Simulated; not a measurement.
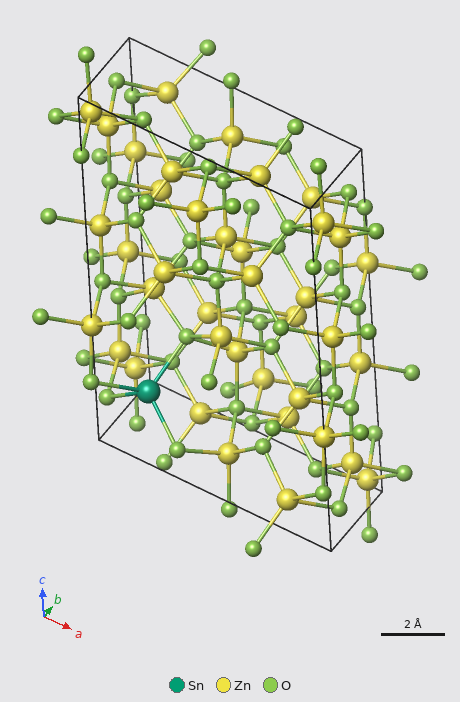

Fig. 1: The input geometry (ball-and-stick view of the cell of the calculation, seen slightly off an axis; bonded neighbours outside the cell are drawn too). An atom can appear more than once, as a periodic image.

Single-point calculation, with input and output: Zn$_{31}$SnO$_{32}$ (charge +1) (part 1 of 2)

System: Zn$_{31}$SnO$_{32}$ (defect cell, 64 atoms in the cell, total charge +1).
Method: DFT PBE, scalar-relativistic, plane waves, PAW, spin-polarised.

The structure derives from a Materials Project entry.

Input
```yaml
crystal:
  lattice:
    - [5.51757, 5.51757, -3.258779]
    - [-5.51757, 5.51757, 3.258779]
    - [5.51757, -5.51757, 9.776337]
  atoms:
    - { symbol: Sn, position: [0.1904595641, 0.1738545962, 0.1729375157], spin: 0.2 }
    - { symbol: Zn, position: [0.1807781641, 0.4267342371, 0.4274202207] }
    - { symbol: Zn, position: [0.6832955115, 0.6706992349, 0.1707789703] }
    - { symbol: Zn, position: [0.1800966368, 0.6701298233, 0.6696454427] }
    - { symbol: Zn, position: [0.1757249812, 0.9125677468, 0.9120546478] }
    - { symbol: Zn, position: [0.6829613194, 0.9228296112, 0.4217338613] }
    - { symbol: Zn, position: [0.6820195371, 0.1689012359, 0.6713323122] }
    - { symbol: Zn, position: [0.6825158238, 0.4203591657, 0.9192261784] }
    - { symbol: Zn, position: [0.8205729211, 0.3302387483, 0.3304905913] }
    - { symbol: Zn, position: [0.818846257, 0.5809342883, 0.5812634842] }
    - { symbol: Zn, position: [0.3177620992, 0.8308568774, 0.329192315] }
    - { symbol: Zn, position: [0.8134811021, 0.8276645457, 0.8279483071] }
    - { symbol: Zn, position: [0.8034089378, 0.0740406523, 0.0742601643] }
    - { symbol: Zn, position: [0.3174087882, 0.0797500984, 0.579048466] }
    - { symbol: Zn, position: [0.3178956765, 0.3285728655, 0.8296309446] }
    - { symbol: Zn, position: [0.3180884874, 0.5776254022, 0.0804124351] }
    - { symbol: Zn, position: [0.5065574284, 0.9852206471, 0.1716276201] }
    - { symbol: Zn, position: [0.5111501348, 0.2412744587, 0.4264400513] }
    - { symbol: Zn, position: [-0.0021385863, 0.4915609578, 0.1719824346] }
    - { symbol: Zn, position: [0.4998348987, 0.4879115924, 0.670882487] }
    - { symbol: Zn, position: [0.4951892658, 0.7350419292, 0.9193328541] }
    - { symbol: Zn, position: [0.0004642028, 0.7392529456, 0.4214386721] }
    - { symbol: Zn, position: [-0.0008364559, 0.9883095415, 0.6696251994] }
    - { symbol: Zn, position: [-0.0031094485, 0.2368104055, 0.9164723061] }
    - { symbol: Zn, position: [0.5072526696, 0.2645635765, 0.0789098611] }
    - { symbol: Zn, position: [0.5111959439, 0.5195703232, 0.3339370027] }
    - { symbol: Zn, position: [-0.0027720425, 0.7564066435, 0.0764685176] }
    - { symbol: Zn, position: [0.4994624863, 0.7618134634, 0.5791902131] }
    - { symbol: Zn, position: [0.4957032056, 0.0102237238, 0.827469165] }
    - { symbol: Zn, position: [-0.003114869, 0.0113492911, 0.3317229842] }
    - { symbol: Zn, position: [0.0007151152, 0.2625462169, 0.5809049968] }
    - { symbol: Zn, position: [0.0008460376, 0.5110774883, 0.8291679238] }
    - { symbol: O, position: [0.5008960074, 0.0142180922, 0.3295178452] }
    - { symbol: O, position: [0.5017644575, 0.2618520801, 0.581841631] }
    - { symbol: O, position: [0.0014315953, 0.5136707758, 0.3305365978] }
    - { symbol: O, position: [0.4992402412, 0.510621086, 0.8291725206] }
    - { symbol: O, position: [0.500278587, 0.7582322595, 0.0790209782] }
    - { symbol: O, position: [-0.0007893776, 0.7626285616, 0.5792603988] }
    - { symbol: O, position: [-0.0045914967, 0.0098824265, 0.8272328684] }
    - { symbol: O, position: [-0.0159146692, 0.2612128693, 0.0739141979], spin: 0.2 }
    - { symbol: O, position: [0.501872959, 0.48740954, 0.172115999] }
    - { symbol: O, position: [0.5008499157, 0.7426335457, 0.4215161098] }
    - { symbol: O, position: [-0.0144668418, 0.9806287781, 0.1680289397], spin: 0.2 }
    - { symbol: O, position: [0.4987814175, 0.9875512858, 0.6699233858] }
    - { symbol: O, position: [0.501954966, 0.2379875379, 0.9193364766] }
    - { symbol: O, position: [0.0010253761, 0.2384662558, 0.4222637036] }
    - { symbol: O, position: [9.56154e-05, 0.4881139206, 0.6710153119] }
    - { symbol: O, position: [-0.0038167157, 0.7360654554, 0.9186759099] }
    - { symbol: O, position: [0.6841780885, 0.1725847307, 0.1734082039] }
    - { symbol: O, position: [0.6887391894, 0.4226976838, 0.4224031162] }
    - { symbol: O, position: [0.1819527462, 0.6706977207, 0.1704315792] }
    - { symbol: O, position: [0.681189548, 0.6696887184, 0.6695936489] }
    - { symbol: O, position: [0.6766905007, 0.9161885639, 0.9172837469] }
    - { symbol: O, position: [0.1818734174, 0.9213988134, 0.4199610141] }
    - { symbol: O, position: [0.1826930137, 0.1701257101, 0.6709350231] }
    - { symbol: O, position: [0.1827776587, 0.4193958681, 0.9213340484] }
    - { symbol: O, position: [0.3290754409, 0.0660444936, 0.0662726222], spin: 0.2 }
    - { symbol: O, position: [0.3329027721, 0.3492957891, 0.3492860363], spin: 0.2 }
    - { symbol: O, position: [0.8158402763, 0.5778424708, 0.0786647315] }
    - { symbol: O, position: [0.319653865, 0.5834009912, 0.5835929229] }
    - { symbol: O, position: [0.3164186096, 0.8260783111, 0.8265461416] }
    - { symbol: O, position: [0.8160775823, 0.8282429992, 0.330207598] }
    - { symbol: O, position: [0.8177711072, 0.0809870998, 0.5798534217] }
    - { symbol: O, position: [0.8175748362, 0.3303512629, 0.8282728541] }
magnetization:
  spin_polarized: true
total_charge: 1
basis:
  ecutwfc: 420
  fft_grid_basis: typed
kpoints:
  mp_grid: { grid: [2, 2, 2] }
hamiltonian:
  xc: pbe
  pseudopotentials: { kind: paw }
scf:
  occupations: { method: gaussian, width: 0.05 }
output:
  forces: true
  stress: false
  eigenvalues: true
  bader: true
  write_density: true
  volumetric_format: npy
  populations: true
```

Command:
```bash
dft run input.yaml --threads 8 --pin off --max-ram 16384MiB --backend cpu --events-out ev --progress --plain --runs-dir out
```

The program's output
```
Engine: dft, aarch64-unknown-linux-gnu
Pseudopotentials: kind: paw
Pseudopotential: Sn, paw, valence charge 14, recommended cutoff 420 eV (normal), Sn.paw
Pseudopotential: Zn, paw, valence charge 12, recommended cutoff 420 eV (normal), Zn.paw
Pseudopotential: O, paw, valence charge 6, recommended cutoff 420 eV (normal), O.paw
Functional definition: PBE
  parameter kappa = 0.804
  parameter beta = 0.06672455060314922
  exchange = pbe_x(kappa = kappa, mu = beta*pi^2/3)
  correlation = pbe_c(beta = beta)
Crystal: 64 atoms, lattice volume = 793.671 Å³
Basis set: ecut = 420 eV, 15551 PW (Γ), exchange–correlation on 120×120×180 points (8 copies of the dense FFT grid, shifted against one another)
Bands: 353, of which v1, the nominal top of the filled ones, is band 289 counted from 1 (288 counted from 0)
Symmetry: 1 space group operations
Space group: P1 (ITA 1), of the structure as read, at distance tolerance 9.3e-5 Å
Magnetic group: BNS 1.1 (UNI 1), of the structure as read, at distance tolerance 9.3e-5 Å
k-points: 8
Non-local potential: Sn, projectors of the file, l = 0: 2, l = 1: 2, l = 2: 2, l = 3: 2
Non-local potential: Zn, projectors of the file, l = 0: 2, l = 1: 2, l = 2: 3, l = 3: 1
Non-local potential: O, projectors of the file, l = 0: 2, l = 1: 2, l = 2: 1
PAW form: soft (Blöchl's): semilocal exchange-correlation on the pseudo side does not see the compensation charge
PAW one-centre angular grid: Sn, 590 points (default); XC on 64 Gauss nodes
PAW one-centre angular grid: Zn, 590 points (default); XC on 64 Gauss nodes
PAW one-centre angular grid: O, 110 points (default); XC on 64 Gauss nodes
Initial density: superposition of atomic densities (chi_scale 0.1, normalization cell, long waves kept (reshape's long-wave potential 0.07 eV rms))
Starting moments: Σ|m| = 1 μB on 5 of 64 sites
Initial wavefunctions: pseudopotential atomic-orbital guess
Functional: x = pbe(κ = 0.804, μ = 0.2195149727645171), c = pbe(β = 0.06672455060314922)
SCF iter   1: F=—  HF=-127107.042256 eV  |F-HF|=—  |Δ(HF+E_count)|=         —  Δρ=5.24e-2 (↑5.24e-2 ↓5.23e-2)  dr2=5.07e1  dr2_m=8.36e-2  M=0.438 μB ∫|m|=0.488 μB  β_m=0.30  ethr=3.10e-3  ⟨swp⟩=5.9  Hψ=23667  notcnv=0  defer=8
preconditioner: auto → Resta (q_TF=auto, 2.587 Å⁻¹)  ε∞=6.0  [insulator: Δε(μ)=0.069 eV  Ē_g=14.152 eV  σ=0.050 eV  W_gap=0.67  n_scr=238 (ndim 8)  ℏωp=31.7 eV  f_vac=0.003  D(μ)=3.03/eV (n_scr^D=10)  ε∞_Penn≈6.0]
spin=Collinear: Resta preconditioning applied to the charge; magnetization (m = ρ↑ − ρ↓) channel mixes plain (no charge-response kernel on spin).
SCF iter   2: F=—  HF=-127094.388723 eV  |F-HF|=—  |Δ(HF+E_count)|=    1.27e1  Δρ=2.80e-2 (↑2.78e-2 ↓2.80e-2)  dr2=1.68e1  dr2_m=4.38e-2  M=0.470 μB ∫|m|=0.518 μB  β_m=0.30  ethr=3.10e-3  ⟨swp⟩=2.0  Hψ=10596  notcnv=0  defer=940
SCF iter   3: F=—  HF=-127089.359464 eV  |F-HF|=—  |Δ(HF+E_count)|=    5.03e0  Δρ=7.62e-3 (↑7.06e-3 ↓7.62e-3)  dr2=1.72e0  dr2_m=2.32e-2  M=0.502 μB ∫|m|=0.555 μB  β_m=0.30  ethr=2.91e-3  ⟨swp⟩=2.0  Hψ=9072  notcnv=0  defer=946
SCF iter   4: F=—  HF=-127088.551919 eV  |F-HF|=—  |Δ(HF+E_count)|=   8.08e-1  Δρ=3.48e-3 (↑3.48e-3 ↓3.30e-3)  dr2=2.09e-1  dr2_m=1.35e-2  M=0.578 μB ∫|m|=0.630 μB  β_m=0.30  ethr=2.98e-4  ⟨swp⟩=2.1  Hψ=10905  notcnv=0  defer=942
SCF iter   5: F=—  HF=-127088.816093 eV  |F-HF|=—  |Δ(HF+E_count)|=   2.64e-1  Δρ=4.22e-3 (↑4.22e-3 ↓4.10e-3)  dr2=2.24e-1  dr2_m=9.09e-3  M=0.653 μB ∫|m|=0.706 μB  β_m=0.30  ethr=3.62e-5  ⟨swp⟩=2.0  Hψ=8812  notcnv=0  defer=942
SCF iter   6: F=—  HF=-127088.800478 eV  |F-HF|=—  |Δ(HF+E_count)|=   1.56e-2  Δρ=1.69e-3 (↑1.69e-3 ↓1.53e-3)  dr2=3.29e-2  dr2_m=5.50e-3  M=0.668 μB ∫|m|=0.725 μB  β_m=1.00  ethr=3.62e-5  ⟨swp⟩=1.2  Hψ=6505  notcnv=0  defer=942
SCF iter   7: F=—  HF=-127088.773772 eV  |F-HF|=—  |Δ(HF+E_count)|=   2.67e-2  Δρ=5.13e-4 (↑5.13e-4 ↓4.80e-4)  dr2=2.46e-3  dr2_m=7.59e-4  M=0.727 μB ∫|m|=0.795 μB  β_m=1.00  ethr=5.71e-6  ⟨swp⟩=2.0  Hψ=9354  notcnv=0  defer=942
SCF iter   8: F=—  HF=-127088.780518 eV  |F-HF|=—  |Δ(HF+E_count)|=   6.75e-3  Δρ=4.38e-4 (↑4.32e-4 ↓4.38e-4)  dr2=1.83e-3  dr2_m=9.25e-5  M=0.741 μB ∫|m|=0.817 μB  β_m=1.00  ethr=4.26e-7  ⟨swp⟩=2.0  Hψ=9324  notcnv=0  defer=942
SCF iter   9: F=—  HF=-127088.788623 eV  |F-HF|=—  |Δ(HF+E_count)|=   8.11e-3  Δρ=1.55e-4 (↑1.51e-4 ↓1.55e-4)  dr2=4.53e-4  dr2_m=9.84e-6  M=0.744 μB ∫|m|=0.823 μB  β_m=0.30  ethr=3.17e-7  ⟨swp⟩=2.0  Hψ=9284  notcnv=0  defer=942
Mixer restart at iter 9: flushing history
spin-set hold released at iteration 9 (site moments contracting): the magnetisation degrees of freedom join the quasi-Newton model from the next iteration; the mixer history was flushed
SCF iter  10: F=—  HF=-127088.788468 eV  |F-HF|=—  |Δ(HF+E_count)|=   1.55e-4  Δρ=1.63e-4 (↑1.62e-4 ↓1.63e-4)  dr2=4.97e-4  dr2_m=9.28e-6  M=0.745 μB ∫|m|=0.825 μB  β_m=0.53  ethr=7.84e-8  ⟨swp⟩=2.1  Hψ=8399  notcnv=0  defer=942
SCF iter  11: F=—  HF=-127088.788454 eV  |F-HF|=—  |Δ(HF+E_count)|=   1.44e-5  Δρ=3.94e-5 (↑3.94e-5 ↓3.56e-5)  dr2=1.73e-5  dr2_m=4.55e-6  M=0.746 μB ∫|m|=0.828 μB  β_m=0.52  ethr=7.84e-8  ⟨swp⟩=2.3  Hψ=9229  notcnv=0  defer=942
SCF iter  12: F=—  HF=-127088.788772 eV  |F-HF|=—  |Δ(HF+E_count)|=   3.18e-4  Δρ=2.12e-5 (↑2.03e-5 ↓2.12e-5)  dr2=5.49e-6  dr2_m=1.76e-6  M=0.746 μB ∫|m|=0.829 μB  β_m=0.76  ethr=3.00e-9  ⟨swp⟩=2.0  Hψ=9440  notcnv=0  defer=942
SCF iter  13: F=—  HF=-127088.788775 eV  |F-HF|=—  |Δ(HF+E_count)|=   2.75e-6  Δρ=1.45e-5 (↑1.45e-5 ↓1.16e-5)  dr2=3.88e-6  dr2_m=1.85e-7  M=0.747 μB ∫|m|=0.830 μB  β_m=0.73  ethr=9.51e-10  ⟨swp⟩=2.0  Hψ=9276  notcnv=0  defer=942
SCF iter  14: F=—  HF=-127088.788775 eV  |F-HF|=—  |Δ(HF+E_count)|=   4.06e-7  Δρ=2.64e-6 (↑2.35e-6 ↓2.64e-6)  dr2=2.38e-7  dr2_m=7.29e-9  M=0.747 μB ∫|m|=0.830 μB  β_m=0.86  ethr=6.72e-10  ⟨swp⟩=2.0  Hψ=9243  notcnv=0  defer=942
SCF iter  15: F=—  HF=-127088.788775 eV  |F-HF|=—  |Δ(HF+E_count)|=   2.74e-7  Δρ=1.88e-6 (↑1.88e-6 ↓1.87e-6)  dr2=1.00e-7  dr2_m=2.70e-10  M=0.747 μB ∫|m|=0.830 μB  β_m=0.81  ethr=1.73e-11  ⟨swp⟩=11.5  Hψ=31439  notcnv=0
SCF iter  16: F=-127088.788775 eV  HF=-127088.788775 eV  |F-HF|=1.96e-8  |Δ(HF+E_count)|=   1.20e-8  Δρ=1.00e-6 (↑9.87e-7 ↓1.00e-6)  dr2=2.97e-8  dr2_m=8.14e-11  M=0.747 μB ∫|m|=0.830 μB  ethr=1.73e-11  ⟨swp⟩=4.0  Hψ=16919  notcnv=0
SCF 1 converged in 16 iterations: F = -127088.788775 eV  dr2 = 2.97e-8
  greatest PAW one-centre occupation: 0.993 electrons in one spin orbital (limit 2), on the Sn atom at site 0 (counted from 0), in its partial waves of l = 2
```

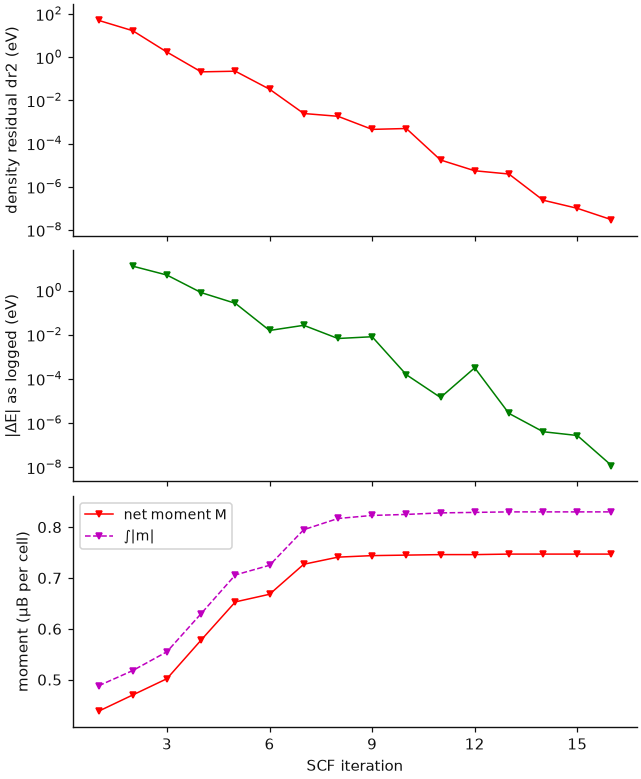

Fig. 2: Convergence of the self-consistent field: density residual dr2, size of the energy change and magnetic moment against the SCF iteration. The residual falls almost steadily, with no more than small rises. The net moment goes from 0.4 to 0.7 μB per cell.

```
SCF converged after 16 iterations
Magnetization: 0.7466 μB (288.8733 up, 288.1267 down)
Absolute magnetization: 0.8102 μB (∫|ρ↑−ρ↓|, with the PAW one-centre terms)
Spin contamination: 0.0022 ħ² per cell (⟨S²⟩ above its minimum at these occupations)
Per-site moments (μB) at R_I (Å): [(0.06378050403570137, 0.8825101857601825), (0.0026295432592858725, 0.7919378521350741), (0.0011706410410907123, 0.7980752370404278), (0.0016168223023117435, 0.7911139676184717), (0.002644676630024248, 0.7923888932971013), (0.0015097103683802185, 0.797433275413133), (0.0008431830707345382, 0.797759189530261), (0.000586639654655153, 0.7981244281610622), (0.0008888873806411143, 0.7943880170914225), (0.0005953807094073618, 0.7954052482985786), (0.00010040843888971178, 0.8004881761716912), (0.0003745753305092909, 0.7960069112941469), (0.0026507461360150003, 0.7885775177661929), (0.0004039394895208709, 0.800721038929184), (0.00044247724766495336, 0.7999554635819605), (0.00010936847919982114, 0.8010758993014043), (0.0011736697528391047, 0.7978697946077299), (0.0015444963615368992, 0.7962972390045313), (0.0005291978985935679, 0.7964574621840712), (0.00037538433947634524, 0.7984385091774221), (0.0004354825058520453, 0.7979871033295104), (0.0006863364426900064, 0.7972451000708579), (0.0007163836203604574, 0.7973258521123023), (0.000676614941566892, 0.7974440942323846), (0.0010514960614934614, 0.7970534248568768), (0.0013170503941064798, 0.7975561932005691), (0.0007345689112618161, 0.7964653076576528), (0.00039306285913278977, 0.7988061747587776), (0.00047712167219742907, 0.7983748493673617), (0.0006352138063844089, 0.7971649882894406), (0.0006106472737310016, 0.7972342031475744), (0.000715098477429937, 0.7969354338314925), (0.008682968361961868, 0.7996113055090782), (0.00477430438815696, 0.7962972390045313), (0.0036273201696988134, 0.7964574621840712), (0.0020981811529889607, 0.7979871033295104), (0.004782882805689253, 0.7978697946077299), (0.002114410144331078, 0.7972451000708579), (0.0034826006605618615, 0.7974440942323846), (0.06514479638130138, 0.8088336828094038), (0.008794892981049357, 0.8002846760278157), (0.004754183788994796, 0.7975561932005691), (0.0622353271432133, 0.8092300130860107), (0.0020846972118335637, 0.7983748493673617), (0.004743907552005718, 0.7970534248568768), (0.0037488284925636956, 0.7971649882894406), (0.0021336363139613933, 0.7969354338314925), (0.0031559208385979675, 0.7964653076576528), (0.007665347890912608, 0.7918049431679871), (0.006760381560130832, 0.7949032732830086), (0.0018803167604354344, 0.8015779647082476), (0.0018867795802680995, 0.7954052482985786), (0.004349288734105384, 0.7885775177661929), (0.001777625530002761, 0.8004881761716912), (0.0012309162481097275, 0.7999554635819605), (0.0017106851551180007, 0.8010758993014043), (0.10453760125758751, 0.7941282675046342), (0.10902010894979555, 0.7929341252898979), (0.005635004664547624, 0.7980752370404278), (0.00803909922433628, 0.7911139676184717), (0.008387658725615118, 0.7918237509028535), (0.004293371239352894, 0.7997270687430365), (0.0021819280121565567, 0.797433275413133), (0.0038123092707753876, 0.797759189530261)]
Free energy (F): -127088.788775 eV
Harris-Foulkes:  -127088.788775 eV  (|F-HF|=1.96e-8)
Internal energy: -127088.784353 eV  (E = F + TS)
E sigma→0 (E₀):  -127088.786564 eV
Entropy (-TS):   -0.004422 eV (-0.069 meV/atom)
Fermi energy:    7.780018 eV
--- Per-component energies (eV) ---
  E_band       = 726.996352
  E_kinetic    = 9842.167751
  E_local      = -65510.469772  (includes V_loc(G=0)·N_el)
  E_nonlocal   = 20708.038659
  E_hartree    = 27188.270907
  E_xc         = -6959.824101
  E_vxc        = -4675.405959  (∫ρ·V_xc dr)
  E_paw        = -65987.818347  (= ΣΔE_a)
  E_vpaw       = -14013.920483  (= ΣTr[D̂ρ^β])
  E_aug_tail   = 0.066518  (compensation charges beyond the density's cutoff)
  E_ewald      = -46369.215967
  E_smearing   = -0.004422  (= −TS)
  E_closure    = -0.000000  (closes the sum)
  E_deformation_potential = 13.751711  (in the stress; not in F)
  Σ components = -127088.788775   (vs F -127088.788775, Δ=0.00e0)
--- Forces (eV/Å), atoms counted from 1 ---
  atom   1  Sn    -0.16736563    -0.21473529     0.01272120
  atom   2  Zn    -0.11629646    -0.15268931     0.46506120
  atom   3  Zn     0.00905249     0.03823476     0.03120504
  atom   4  Zn    -0.05632724    -0.05358885    -0.01480397
  atom   5  Zn    -0.18755814    -0.15418479    -0.45665561
  atom   6  Zn     0.13393511     0.02105749     0.08768075
  atom   7  Zn     0.02565293    -0.02494047    -0.02997687
  atom   8  Zn    -0.12095816     0.01631981    -0.08738133
  atom   9  Zn     0.04198428     0.01357439     0.12239067
  atom  10  Zn     0.05018218     0.03824131     0.10658840
  atom  11  Zn     0.07968775    -0.08655954     0.07316924
  atom  12  Zn    -0.07024177    -0.04595777    -0.11914906
  atom  13  Zn    -0.25090295    -0.26036444    -0.09197741
  atom  14  Zn     0.03577773    -0.03729968     0.07253246
  atom  15  Zn    -0.07566653     0.02651593    -0.07795750
  atom  16  Zn    -0.09711238     0.04348744    -0.07280041
  atom  17  Zn     0.41329363    -0.02870730    -0.07353291
  atom  18  Zn     0.46783012     0.03985460     0.14757565
  atom  19  Zn    -0.18277071     0.12581688     0.27440092
  atom  20  Zn     0.06427583     0.00422001     0.05602264
  atom  21  Zn     0.01328188    -0.05331578    -0.13744487
  atom  22  Zn     0.02479063     0.01396870     0.12732114
  atom  23  Zn    -0.03360605     0.04806332    -0.06648185
  atom  24  Zn    -0.24078953     0.15503918    -0.33095364
  atom  25  Zn    -0.04344749     0.42741134    -0.12248637
  atom  26  Zn     0.07150947     0.43454963     0.13019892
  atom  27  Zn     0.09424256    -0.16914552    -0.29877327
  atom  28  Zn     0.02441133     0.05570611     0.10007474
  atom  29  Zn    -0.08579453     0.04448652    -0.11465982
  atom  30  Zn     0.18844942    -0.19795074     0.29765741
  atom  31  Zn     0.07135939    -0.03742701     0.10076730
  atom  32  Zn    -0.01644402    -0.00766838    -0.10178675
  atom  33  O     -0.33372412     0.03990258    -0.05343076
  atom  34  O     -0.14158198     0.06287699    -0.13049606
  atom  35  O      0.08292694    -0.02142945    -0.20771931
  atom  36  O      0.02845708     0.00526642     0.05310720
  atom  37  O     -0.05326940     0.05230483     0.13531550
  atom  38  O      0.00856059    -0.00746049    -0.04801671
  atom  39  O      0.14363102     0.00199035     0.20335704
  atom  40  O      1.00798859     0.08071993     0.04939074
  atom  41  O      0.03524664    -0.30787141    -0.01051213
  atom  42  O     -0.01635648    -0.07841663    -0.15251087
  atom  43  O      0.05523536     0.99428519    -0.00731527
  atom  44  O      0.00892219    -0.00199342     0.01555000
  atom  45  O      0.12939058    -0.11551487     0.15269392
  atom  46  O     -0.06874957     0.11955705    -0.21349757
  atom  47  O     -0.01068396     0.01752152     0.00684040
  atom  48  O      0.04551301     0.10725274     0.21568643
  atom  49  O     -0.04873648    -0.05060133    -0.11369247
  atom  50  O     -0.18203811    -0.15886750    -0.09295412
```

Run time: the run behind this (64 atoms in its input) needed 3.4 min of wall time on 8 threads of Arm Neoverse V2, with a peak memory of 10 GiB. The host was shared, so the time is rough. The program was a development build.
